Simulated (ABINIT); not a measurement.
# Band structure of SrTaNO₂

SrTaNO₂, orthorhombic, space group Pmm2 (No. 25); a = 4.055 Å, b = 4.098 Å and c = 4.076 Å. The bands below were computed with LDA in ABINIT (a plane-wave cutoff of 980 eV). Dots are the computed points. Zero is the top of the valence band.

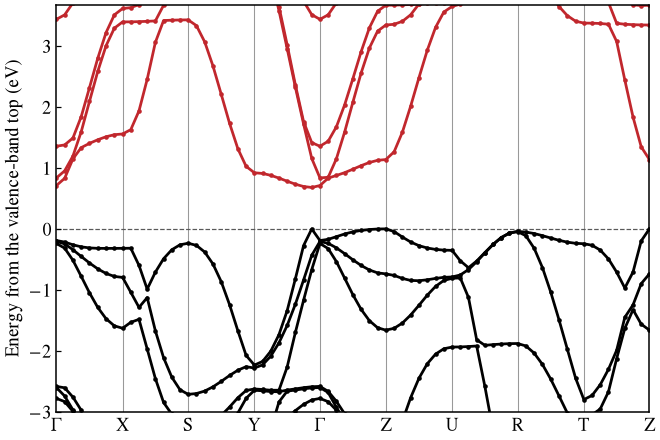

On the lines shown, the highest filled state is at Z, the lowest empty one between Γ and Y (about 12 % of the way from Γ). The gap is 0.68 eV, only 1 meV less than the smallest vertical one. Another maximum, between Γ and Y (about 12 % of the way from Γ), lies only 1 meV lower. No spin–orbit coupling is included, which for Ta changes the bands noticeably. The run says nothing on whether this crystal structure is the stable one.

Wall times in the study that this comes from, which may hold more runs than are used here (ABINIT, LDA, SrTaNO2, 5 atoms, cutoff 36 Ha), all on 8 MPI ranks of Arm Neoverse V1, shared host:

| run | k-mesh | wall time |
| --- | --- | --- |
| SCF | 6×6×6 | 65 s |
| bands | – | 58 s |

Each time is that of one step. Some steps read the files of earlier runs, which need not all be listed here.
